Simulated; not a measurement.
# GdIn: which moments are parallel?

GdIn (space group Pm3̄m, No. 221). Collinear spins, LDA+U. Arrows show the moments; their direction in space is only a way to draw them. Other atoms are drawn small. Thin lines mark a cell that repeats in the calculation.

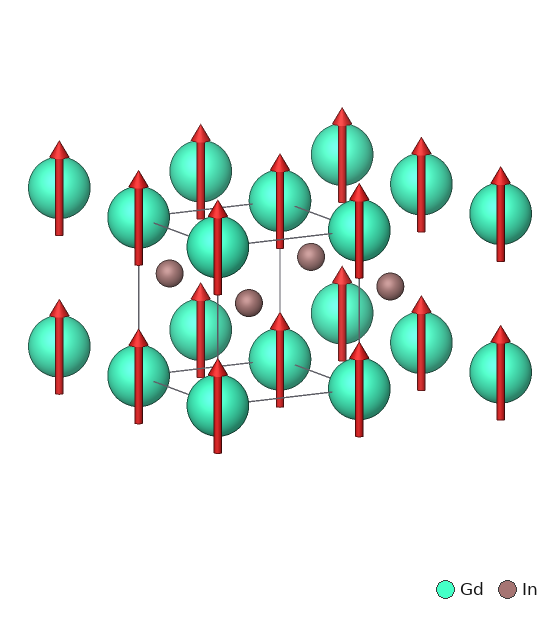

The Gd atoms carry 7.19 μB each, as the program attributes them to the atoms. The cell that ran holds one such atom, so the moments of all Gd atoms are parallel by construction. One run doesn't tell whether another order has a lower energy.

Measured cost: 9.6 s on 2 threads of Arm Neoverse V1, shared host (SCF, LDA+U, spin-polarised, GdIn, 2 atoms, k-mesh 12×12×12, cutoff 420 eV).
